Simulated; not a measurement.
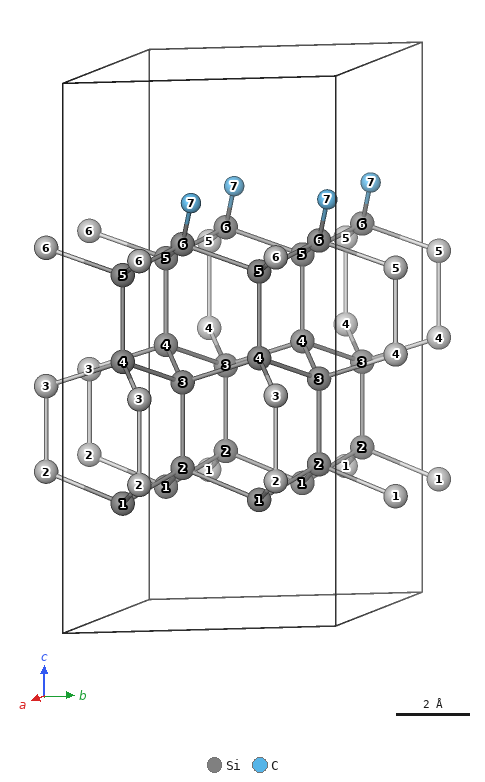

Figure 1. The structure as given in the input (ball-and-stick view of the 2 × 2 repeat of the cell, with the vacuum cut short, seen slightly off an axis; neighbours outside the cell are drawn fainter; atoms are numbered from 1 in the order of the input). An atom can appear more than once, as a periodic image.

# Geometry relaxation of Si6C (part 1 of 4)

The run: geometry relaxation of Si6C (slab, 7 atoms in the cell). Method and program: DFT PBE, scalar-relativistic, plane waves, PAW, PAW set soft_1, spin-polarised.

The structure derives from a Materials Project entry. The input holds or restrains some coordinates. Forces given for the steps count only the free coordinates. Figures and captions count atoms from 1; the log counts them from 0 in places.

The input
```yaml
crystal:
  lattice:
    - [3.8510822306, 0.0, 0.0]
    - [-1.9255411153, 3.3351350437, 0.0]
    - [0.0, 0.0, 22.5320434164]
  atoms:
    - { symbol: Si, position: [0.6666666667, 0.3333333333, 0.1775249553] }
    - { symbol: Si, position: [0.3333333333, 0.6666666667, 0.2130781056] }
    - { symbol: Si, position: [0.3333333333, 0.6666666667, 0.3187611699] }
    - { symbol: Si, position: [0.6666666667, 0.3333333333, 0.3526876073] }
    - { symbol: Si, position: [0.6666666667, 0.3333333333, 0.459825322] }
    - { symbol: Si, position: [0.3333333333, 0.6666666667, 0.4896157536] }
    - { symbol: C, position: [0.6666666667, 0.8333333333, 0.5465501281], spin: 2.0 }
basis:
  ecutwfc: 420
kpoints:
  mp_grid: { grid: [9, 9, 1] }
hamiltonian:
  xc: pbe
  pseudopotentials: { kind: paw, paw: { folder: soft_1 } }
scf:
  occupations: { method: gaussian, width: 0.05 }
output:
  forces: true
  eigenvalues: true
  populations: true
magnetization:
  spin_polarized: true
relax:
  adjacent_minimum: "off"
  f_tol: 0.025
  max_steps: 16
  constraints: [{ sites: [0, 1, 2, 3, 4, 5] }, { sites: [6], fix: xy }]
efield:
  axis: 3
  dipole_correction: true
  ramp_width: 0.04
```

Run on 1 thread of AMD EPYC (Zen 3), 32 GiB of memory available, shared host.

Command:
```bash
dft run input.yaml --threads 1 --pin off --max-ram 3072MiB --backend cpu --events-out ev --progress --plain --runs-dir out
```

The program's output
```
Engine: dft, x86_64-unknown-linux-gnu
Pseudopotentials: kind: paw
Pseudopotential: Si, paw, valence charge 4, recommended cutoff 420 eV (normal), [file]
Pseudopotential: C, paw, valence charge 4, recommended cutoff 420 eV (normal), [file]
Functional definition: PBE
  parameter kappa = 0.804
  parameter beta = 0.06672455060314922
  exchange = pbe_x(kappa = kappa, mu = beta*pi^2/3)
  correlation = pbe_c(beta = beta)
Crystal: 7 atoms, lattice volume = 289.399 Å³
Basis set: ecut = 420 eV, 5667 PW (Γ), exchange–correlation on 54×54×320 points (8 copies of the dense FFT grid, shifted against one another)
Bands: 22, of which v1, the nominal top of the filled ones, is band 14 counted from 1 (13 counted from 0)
Symmetry: 2 space group operations
k-points: 25 of 81 (time reversal used)
Non-local potential: Si, projectors of the file, l = 0: 2, l = 1: 2, l = 2: 1
Non-local potential: C, projectors of the file, l = 0: 2, l = 1: 2, l = 2: 1
PAW form: soft (Blöchl's): semilocal exchange-correlation on the pseudo side does not see the compensation charge
PAW one-centre angular grid: Si, 110 points (default); XC on 64 Gauss nodes
PAW one-centre angular grid: C, 110 points (default); XC on 64 Gauss nodes
Initial density: superposition of atomic densities (neutral atoms: chi_scale 0, normalization atom)
Starting moments: Σ|m| = 2 μB on 1 of 7 sites
Initial wavefunctions: pseudopotential atomic-orbital guess
Functional: x = pbe(κ = 0.804, μ = 0.2195149727645171), c = pbe(β = 0.06672455060314922)
```
